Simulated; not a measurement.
# BH₂ (doublet): correlated methods under varied settings at distance B1–H2 = 0.962 Å

Aim: run BH₂ (doublet) at one geometry under a spread of methods and options, and see what each costs and gives.

The runs use an electronic-structure code, Gaussian basis; the settings change from run to run.

15 further runs of the same task are left out: 11 that didn't finish, 4 set aside as unsound or not needed.

### 1 The geometry

The geometry derives from a PBE0/def2-TZVP stationary point (not a proven minimum). One bond is set to the value named and the two fragments are kept rigid.

3 atoms, charge 0, spin multiplicity 2.

Atoms are counted from 1 here; the program's logs count them from 0.

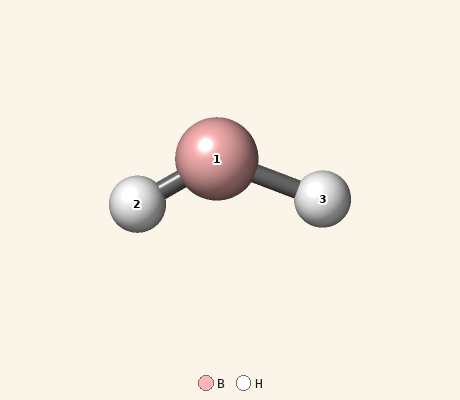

The structure; boron pink, hydrogen white; atoms are numbered from 1 in the order of the file.

### 2 CCSDT on ROHF/def2-SVP

in.yaml

```yaml
crystal:
  periodic: [false, false, false]
  atoms:
    - {symbol: B, position_ang: [0.000000, -0.072308, -0.016288]}
    - {symbol: H, position_ang: [0.000000, 0.338793, -0.886023]}
    - {symbol: H, position_ang: [0.000000, 0.436765, 1.060720]}
basis:
  gaussian: {orbitals: def2-SVP, fitting: {mean_field: def2-universal-jkfit}}
magnetization: {spin_polarized: false, initial_magnetization: 1}
correlation: {method: ccsdt, electrons: valence}
```

On the command line:

```sh
$ dft run in.yaml --threads 1 --pin off --events-out ev --progress --plain --max-ram 2393MiB
```

Output (excerpt; [...] marks lines left out):

```text
Functional definition: HF
  name "HF"
  cite "Fock, Z. Phys. 61, 126 (1930) doi:10.1007/BF01340294"
  parent pbe
[...]
111 factors; integrals over basis functions are off by at most 2.7e-1 eV
[...]
mean field -699.09047988 eV, -25.6911012749 hartree, gradient 1.1e-6 eV, S^2 0.750000; 3 other end points of the search recorded, 0 dependent functions left out
determinant -699.09047988 eV, -25.6911012749 hartree, with singles and doubles -701.41140024 eV, -25.7763935250 hartree
determinant -697.74598095 eV, -25.6416918509 hartree, with singles and doubles -700.23418242 eV, -25.7331315682 hartree
1 core orbitals not correlated: weight in the atoms' cores, before any rotation towards them, 1.000 or more for the frozen orbitals, at most 0.000 for the correlated occupied ones
reference -699.09047988 eV, -25.6911012749 hartree; 3, 2 occupied and 20, 21 virtual orbitals, 111 factors
second order -1.79638946 eV of doubles, -0.02120206 eV of singles
cycle   1  -2.19245884 eV  change   -3.7e-1 eV  update   4.0e-2
[...]
cycle  12  -2.35773275 eV  change    1.4e-7 eV  update   4.4e-7
Total energy: -701.44821262 eV, -25.7777463553 hartree
```

Wall time 0.6 s (1 thread of Arm Neoverse V2, shared host).

From the report: correlation -2.3577 eV; T1 0.011; largest double amplitude 0.05.

### 3 MRCISD+Q(7,5)/6-31G*

in.yaml

```yaml
crystal:
  periodic: [false, false, false]
  atoms:
    - {symbol: B, position_ang: [0.000000, -0.072308, -0.016288]}
    - {symbol: H, position_ang: [0.000000, 0.338793, -0.886023]}
    - {symbol: H, position_ang: [0.000000, 0.436765, 1.060720]}
basis:
  gaussian: {orbitals: "6-31G*"}
magnetization: {spin_polarized: false, initial_magnetization: 1}
correlation: {method: fic_mrcisd_q, electrons: all, active_space: {window: {electrons: 7, orbitals: 5}}}
scf: {lower_state_search: off}
```

Launched as before.

Output (excerpt; [...] marks lines left out):

```text
Functional definition: HF
  name "HF"
  cite "Fock, Z. Phys. 61, 126 (1930) doi:10.1007/BF01340294"
  parent pbe
[...]
203 factors; integrals over basis functions are off by at most 6.5e-4 eV
[...]
mean field -699.66731968 eV, -25.7122997466 hartree, gradient 1.6e-6 eV, S^2 0.750000; 0 other end points of the search recorded, 0 dependent functions left out
reference -699.66731968 eV, -25.7122997466 hartree; 4, 3 occupied and 15, 16 virtual orbitals, 203 factors
state -699.94611736 eV, -25.7225453724 hartree
contracted CI cycle   1: correlation 0.00000000 eV, 0.0000000000 hartree, residual 1.24e1 eV
contracted CI cycle   2: correlation -1.64882158 eV, -0.0605930756 hartree, residual 2.58e0 eV
contracted CI cycle   3: correlation -1.72601639 eV, -0.0634299323 hartree, residual 6.64e-1 eV
contracted CI cycle   4: correlation -1.73306681 eV, -0.0636890305 hartree, residual 2.33e-1 eV
contracted CI cycle   5: correlation -1.73376544 eV, -0.0637147047 hartree, residual 7.78e-2 eV
contracted CI cycle   6: correlation -1.73386999 eV, -0.0637185469 hartree, residual 3.61e-2 eV
contracted CI cycle   7: correlation -1.73388802 eV, -0.0637192094 hartree, residual 1.23e-2 eV
contracted CI cycle   8: correlation -1.73388993 eV, -0.0637192796 hartree, residual 3.38e-3 eV
contracted CI cycle   9: correlation -1.73389008 eV, -0.0637192852 hartree, residual 1.04e-3 eV
state -699.94611736 eV, -25.7225453724 hartree; corrected -701.73508984 eV, -25.7882888985 hartree
Total energy: -701.73508984 eV, -25.7882888985 hartree
Checks for a lower state left out: stability, starts, cluster_reference, orbital_swaps, neighbouring_geometries, increment
```

Run time: 1 s. Hardware: 1 thread of Arm Neoverse V2, shared host.

From the report: 50 determinants; active occupations 2.00, 2.00, 1.99, 1.00, 0.01.

### 4 MP2 on ROHF/aug-cc-pVDZ

in.yaml

```yaml
crystal:
  periodic: [false, false, false]
  atoms:
    - {symbol: B, position_ang: [0.000000, -0.072308, -0.016288]}
    - {symbol: H, position_ang: [0.000000, 0.338793, -0.886023]}
    - {symbol: H, position_ang: [0.000000, 0.436765, 1.060720]}
basis:
  gaussian: {orbitals: aug-cc-pVDZ}
magnetization: {spin_polarized: false, initial_magnetization: 1}
correlation: {method: mp2, electrons: valence}
output: {forces: true}
```

Launched as before.

Output (excerpt; [...] marks lines left out):

```text
Functional definition: HF
  name "HF"
  cite "Fock, Z. Phys. 61, 126 (1930) doi:10.1007/BF01340294"
  parent pbe
[...]
396 factors; integrals over basis functions are off by at most 7.8e-4 eV
[...]
mean field -699.72715832 eV, -25.7144987762 hartree, gradient 3.0e-6 eV, S^2 0.750000; 5 other end points of the search recorded, 0 dependent functions left out
1 core orbitals not correlated: weight in the atoms' cores, before any rotation towards them, 1.000 or more for the frozen orbitals, at most 0.000 for the correlated occupied ones
reference -699.72715832 eV, -25.7144987762 hartree; 3, 2 occupied and 37, 38 virtual orbitals, 396 factors
second order -1.85067257 eV of doubles, -0.02323783 eV of singles
[...]
Total energy: -701.60106873 eV, -25.7833637135 hartree
Atom 0 at     0.000000    -0.072308    -0.016288 Å, force    -0.000000    -4.619147     9.849714 eV/Å
Atom 1 at     0.000000     0.338793    -0.886023 Å, force     0.000000     4.628205    -9.994239 eV/Å
Atom 2 at     0.000000     0.436765     1.060720 Å, force     0.000000    -0.009059     0.144525 eV/Å
Dipole moment:     0.000000     0.116731    -0.040625 e Å
```

Run time: 0.33 s. Hardware: 1 thread of Arm Neoverse V2, shared host.

### 5 CISD/STO-3G

in.yaml, as its differences from that of step 4:

```diff
@@ -7,5 +7,4 @@
 basis:
-  gaussian: {orbitals: aug-cc-pVDZ}
+  gaussian: {orbitals: STO-3G}
 magnetization: {spin_polarized: false, initial_magnetization: 1}
-correlation: {method: mp2, electrons: valence}
-output: {forces: true}
+correlation: {active_space: {ras: {orbitals: [2, 1, 3], electrons: 5, max_holes: 2, max_particles: 2}, fixed_orbitals: true}}
```

The command is unchanged.

Output:

```text
Functional definition: HF
  name "HF"
  cite "Fock, Z. Phys. 61, 126 (1930) doi:10.1007/BF01340294"
  parent pbe
  exchange = exact_x
  correlation = 0
85 factors; integrals over basis functions are off by at most 3.2e-5 eV
mean field evaluation 1: about -689.7901 eV, gradient 8.4e0 eV
mean field evaluation 2: about -689.7908 eV, gradient 8.3e0 eV
mean field evaluation 4: about -690.4490 eV, gradient 1.5e-1 eV
mean field evaluation 8: about -690.4491 eV, gradient 1.1e-5 eV
mean field evaluation 16: about -690.4490 eV, gradient 1.8e-1 eV
mean field -690.44910716 eV, -25.3735366850 hartree, gradient 2.4e-6 eV, S^2 0.750000; 2 other end points of the search recorded, 0 dependent functions left out
reference -690.44910716 eV, -25.3735366850 hartree; 4, 3 occupied and 3, 4 virtual orbitals, 85 factors
state -691.32383201 eV, -25.4056822303 hartree
Total energy: -691.32383201 eV, -25.4056822303 hartree
```

Wall time 0.06 s (1 thread of Arm Neoverse V2, shared host).

From the report: 70 determinants.

### 6 CISD/x2c-TZVPPall

in.yaml

```yaml
crystal:
  periodic: [false, false, false]
  atoms:
    - {symbol: B, position_ang: [0.000000, -0.072308, -0.016288]}
    - {symbol: H, position_ang: [0.000000, 0.338793, -0.886023]}
    - {symbol: H, position_ang: [0.000000, 0.436765, 1.060720]}
basis:
  gaussian: {orbitals: x2c-TZVPPall, point_charges: [{charge: -1.00, position_ang: [4.555, -0.712, -0.086]}]}
magnetization: {spin_polarized: false, initial_magnetization: 1}
correlation: {active_space: {ras: {orbitals: [2, 1, 55], electrons: 5, max_holes: 2, max_particles: 2}, fixed_orbitals: true}}
```

The command is unchanged.

Output:

```text
Functional definition: HF
  name "HF"
  cite "Fock, Z. Phys. 61, 126 (1930) doi:10.1007/BF01340294"
  parent pbe
  exchange = exact_x
  correlation = 0
335 factors; integrals over basis functions are off by at most 9.2e-4 eV
mean field evaluation 1: about -699.6428 eV, gradient 9.4e0 eV
mean field evaluation 2: about -699.6429 eV, gradient 9.4e0 eV
mean field evaluation 4: about -700.3007 eV, gradient 3.5e-1 eV
mean field evaluation 8: about -700.3021 eV, gradient 6.9e-4 eV
mean field evaluation 16: about -700.3004 eV, gradient 3.5e-1 eV
mean field -700.30214163 eV, -25.7356290231 hartree, gradient 3.2e-6 eV, S^2 0.750000; 2 other end points of the search recorded, 0 dependent functions left out
reference -700.30214163 eV, -25.7356290231 hartree; 4, 3 occupied and 55, 56 virtual orbitals, 335 factors
state -703.02057273 eV, -25.8355295233 hartree
Total energy: -703.02057273 eV, -25.8355295233 hartree
Relativity: scalar
```

Wall time 1.8 s (1 thread of Arm Neoverse V2, shared host).

From the report: 33,718 determinants.

### 7 CCSDT/def2-mTZVP

in.yaml

```yaml
crystal:
  periodic: [false, false, false]
  atoms:
    - {symbol: B, position_ang: [0.000000, -0.072308, -0.016288]}
    - {symbol: H, position_ang: [0.000000, 0.338793, -0.886023]}
    - {symbol: H, position_ang: [0.000000, 0.436765, 1.060720]}
basis:
  gaussian: {orbitals: def2-mTZVP, fitting: {mean_field: def2-universal-jkfit}}
magnetization: {spin_polarized: true, initial_magnetization: 1}
hamiltonian: {xc: {name: PBE}}
correlation: {method: ccsdt, electrons: valence}
```

Launched as before.

Output (excerpt; [...] marks lines left out):

```text
Functional definition: PBE
  name "PBE"
  cite "Perdew, Burke & Ernzerhof, Phys. Rev. Lett. 77, 3865 (1996) doi:10.1103/PhysRevLett.77.3865"
  parent pbe
[...]
111 factors; integrals over basis functions are off by at most 4.1e-1 eV
[...]
mean field -703.25301627 eV, -25.8440716659 hartree, gradient 2.7e-6 eV, S^2 0.751163; 6 other end points of the search recorded, 0 dependent functions left out
1 core orbitals not correlated: weight in the atoms' cores, before any rotation towards them, 1.000 or more for the frozen orbitals, at most 0.000 for the correlated occupied ones
reference -699.81279341 eV, -25.7176458078 hartree; 3, 2 occupied and 21, 22 virtual orbitals, 111 factors
second order -1.58076026 eV of doubles, -0.07867485 eV of singles
cycle   1  -1.92889181 eV  change   -2.7e-1 eV  update   3.6e-2
[...]
cycle  13  -2.06651887 eV  change    4.6e-7 eV  update   2.0e-7
Total energy: -701.87931228 eV, -25.7935889754 hartree
```

Wall time 1.3 s (1 thread of Arm Neoverse V2, shared host).

From the report: ⟨S²⟩ of the determinant 0.751 (pure doublet: 0.75); correlation -2.0665 eV; T1 0.011; largest double amplitude 0.04. The orbitals are Kohn-Sham ones, so correlation energy and T1 don't compare with those on Hartree-Fock orbitals.

### 8 NEVPT2(7,7)/cc-pVDZ

in.yaml

```yaml
crystal:
  periodic: [false, false, false]
  atoms:
    - {symbol: B, position_ang: [0.000000, -0.072308, -0.016288]}
    - {symbol: H, position_ang: [0.000000, 0.338793, -0.886023]}
    - {symbol: H, position_ang: [0.000000, 0.436765, 1.060720]}
basis:
  gaussian: {orbitals: cc-pVDZ}
magnetization: {spin_polarized: false, initial_magnetization: 1}
correlation: {method: sc_nevpt2, electrons: all, active_space: {window: {electrons: 7, orbitals: 7}, states: [{multiplicity: 2, weights: [1, 1, 0.5, 0.5]}, {multiplicity: 4, weights: [1]}], root: 0}}
```

Launched as before.

Output (excerpt; [...] marks lines left out):

```text
Functional definition: HF
  name "HF"
  cite "Fock, Z. Phys. 61, 126 (1930) doi:10.1007/BF01340294"
  parent pbe
[...]
415 factors; integrals over basis functions are off by at most 1.4e-7 eV
[...]
mean field -699.67616870 eV, -25.7126249423 hartree, gradient 1.4e-6 eV, S^2 0.750000; 2 other end points of the search recorded, 0 dependent functions left out
reference -699.67616870 eV, -25.7126249423 hartree; 4, 3 occupied and 20, 21 virtual orbitals, 415 factors
state -700.34281684 eV, -25.7371238093 hartree
state -699.22591101 eV, -25.6960782772 hartree
state -693.72992556 eV, -25.4941045372 hartree
state -693.29122252 eV, -25.4779824979 hartree
state -700.34281684 eV, -25.7371238093 hartree; corrected -701.42124156 eV, -25.7767551871 hartree
state -699.22591101 eV, -25.6960782772 hartree; corrected -700.27764557 eV, -25.7347288094 hartree
state -693.72992556 eV, -25.4941045372 hartree; corrected -694.59610324 eV, -25.5259359800 hartree
state -693.29122252 eV, -25.4779824979 hartree; corrected -694.36579333 eV, -25.5174722467 hartree
state -694.91264072 eV, -25.5375685176 hartree
state -694.91264072 eV, -25.5375685176 hartree; corrected -695.83044395 eV, -25.5712971644 hartree
Total energy: -701.42124156 eV, -25.7767551871 hartree
```

Run time: 3.4 s. Hardware: 1 thread of Arm Neoverse V2, shared host.

From the report: 600 determinants; active occupations (of the averaged states) 2.00, 1.97, 1.49, 0.85, 0.66, 0.02, 0.01.

### 9 MRCISD+Q(relaxed)(3,8)/cc-pVDZ

in.yaml

```yaml
crystal:
  periodic: [false, false, false]
  atoms:
    - {symbol: B, position_ang: [0.000000, -0.072308, -0.016288]}
    - {symbol: H, position_ang: [0.000000, 0.338793, -0.886023]}
    - {symbol: H, position_ang: [0.000000, 0.436765, 1.060720]}
basis:
  gaussian: {orbitals: cc-pVDZ}
magnetization: {spin_polarized: false, initial_magnetization: 1}
correlation: {method: fic_mrcisd_q_relaxed, electrons: valence, active_space: {window: {electrons: 3, orbitals: 8}}}
```

The command is unchanged.

Output (excerpt; [...] marks lines left out):

```text
Functional definition: HF
  name "HF"
  cite "Fock, Z. Phys. 61, 126 (1930) doi:10.1007/BF01340294"
  parent pbe
[...]
218 factors; integrals over basis functions are off by at most 1.1e-3 eV
[...]
mean field -699.67616423 eV, -25.7126247781 hartree, gradient 1.4e-6 eV, S^2 0.750000; 2 other end points of the search recorded, 0 dependent functions left out
reference -699.67616423 eV, -25.7126247781 hartree; 4, 3 occupied and 20, 21 virtual orbitals, 218 factors
state -700.69969424 eV, -25.7502388120 hartree
contracted CI cycle   1: correlation 0.00000000 eV, 0.0000000000 hartree, residual 9.37e0 eV
contracted CI cycle   2: correlation -1.25457374 eV, -0.0461047345 hartree, residual 1.87e0 eV
contracted CI cycle   3: correlation -1.31024131 eV, -0.0481504802 hartree, residual 6.97e-1 eV
contracted CI cycle   4: correlation -1.31792329 eV, -0.0484327876 hartree, residual 2.71e-1 eV
contracted CI cycle   5: correlation -1.31926691 eV, -0.0484821647 hartree, residual 1.21e-1 eV
contracted CI cycle   6: correlation -1.31953984 eV, -0.0484921948 hartree, residual 5.56e-2 eV
contracted CI cycle   7: correlation -1.31960389 eV, -0.0484945484 hartree, residual 2.99e-2 eV
contracted CI cycle   8: correlation -1.31962121 eV, -0.0484951849 hartree, residual 1.58e-2 eV
contracted CI cycle   9: correlation -1.31962603 eV, -0.0484953621 hartree, residual 7.74e-3 eV
contracted CI cycle  10: correlation -1.31962717 eV, -0.0484954039 hartree, residual 3.42e-3 eV
contracted CI cycle  11: correlation -1.31962737 eV, -0.0484954113 hartree, residual 1.29e-3 eV
contracted CI cycle  12: correlation -1.31962740 eV, -0.0484954124 hartree, residual 5.02e-4 eV
state -700.69969424 eV, -25.7502388120 hartree; corrected -702.05255033 eV, -25.7999553565 hartree
Total energy: -702.05255033 eV, -25.7999553565 hartree
```

Wall time 1.4 s (1 thread of Arm Neoverse V2, shared host).

From the report: 120 determinants; active occupations 1.96, 1.00, 0.02, 0.01, 0.01, 0.00, 0.00, 0.00.

### 10 BCCD on UHF/6-31G

in.yaml

```yaml
crystal:
  periodic: [false, false, false]
  atoms:
    - {symbol: B, position_ang: [0.000000, -0.072308, -0.016288]}
    - {symbol: H, position_ang: [0.000000, 0.338793, -0.886023]}
    - {symbol: H, position_ang: [0.000000, 0.436765, 1.060720]}
basis:
  gaussian: {orbitals: 6-31G}
magnetization: {spin_polarized: true, initial_magnetization: 1}
correlation: {method: bccd, electrons: outside_noble_gas}
scf: {lower_state_search: off}
output: {forces: true}
```

Launched as before.

Output (excerpt; [...] marks lines left out):

```text
Functional definition: HF
  name "HF"
  cite "Fock, Z. Phys. 61, 126 (1930) doi:10.1007/BF01340294"
  parent pbe
[...]
190 factors; integrals over basis functions are off by at most 2.7e-4 eV
[...]
mean field -699.42956401 eV, -25.7035623870 hartree, gradient 1.0e-6 eV, S^2 0.752155; 0 other end points of the search recorded, 0 dependent functions left out
1 core orbitals not correlated: weight in the atoms' cores, before any rotation towards them, 1.000 or more for the frozen orbitals, at most 0.000 for the correlated occupied ones
reference -699.42956401 eV, -25.7035623870 hartree; 3, 2 occupied and 9, 10 virtual orbitals, 190 factors
second order -0.98643967 eV of doubles, -0.00000000 eV of singles
cycle   1  -1.22802821 eV  change   -2.4e-1 eV  update   3.4e-2
[...]
cycle  10  -1.33289238 eV  change    9.4e-7 eV  update   5.4e-7
[...]
Total energy: -700.76245639 eV, -25.7525452786 hartree
Atom 0 at     0.000000    -0.072308    -0.016288 Å, force     0.000000    -4.692436     9.781265 eV/Å
Atom 1 at     0.000000     0.338793    -0.886023 Å, force     0.000000     4.649474   -10.021617 eV/Å
Atom 2 at     0.000000     0.436765     1.060720 Å, force    -0.000000     0.042962     0.240352 eV/Å
Dipole moment:     0.000000     0.078650    -0.044905 e Å
Checks for a lower state left out: starts, cluster_reference, orbital_swaps, neighbouring_geometries, increment
```

Wall time 0.21 s (1 thread of Arm Neoverse V2, shared host).

From the report: ⟨S²⟩ of the determinant 0.752 (pure doublet: 0.75); correlation -1.3329 eV; largest double amplitude 0.05.

### 11 The runs in one table

Where basis and cores are those of an earlier FCI/aug-cc-pVDZ run (-702.1745 eV), and the state is the same kind, the miss against it is given.

```
                                          level         correlated  functions  energy (eV)  from FCI (meV)    time
                         CCSDT on ROHF/def2-SVP            valence         24    -701.4482                   0.6 s
                           MRCISD+Q(7,5)/6-31G*                all         19    -701.7351                     1 s
                        MP2 on ROHF/aug-cc-pVDZ            valence         41    -701.6011           573.5  0.33 s
                                    CISD/STO-3G            valence          7    -691.3238                  0.06 s
      CISD/x2c-TZVPPall (beside a point charge)            valence         59    -703.0206                   1.8 s
             CCSDT/def2-mTZVP (on PBE orbitals)            valence         25    -701.8793                   1.3 s
NEVPT2(7,7)/cc-pVDZ (lowest root of an average)                all         24    -701.4212                   3.4 s
                 MRCISD+Q(relaxed)(3,8)/cc-pVDZ            valence         24    -702.0526                   1.4 s
                              BCCD on UHF/6-31G  outside noble gas         13    -700.7625                  0.21 s
```

### 12 Results

| quantity | value |
| --- | --- |
| runs | 9 |
| quickest | CISD/STO-3G, 0.06 s |
| slowest | NEVPT2(7,7)/cc-pVDZ (lowest root of an average), 3.4 s |

In words: Total energies in different bases, with other cores or another treatment of relativity can't be set against each other. NEVPT2(7,7)/cc-pVDZ (lowest root of an average) took 57 times as long as CISD/STO-3G; the jobs differ in more than the method.
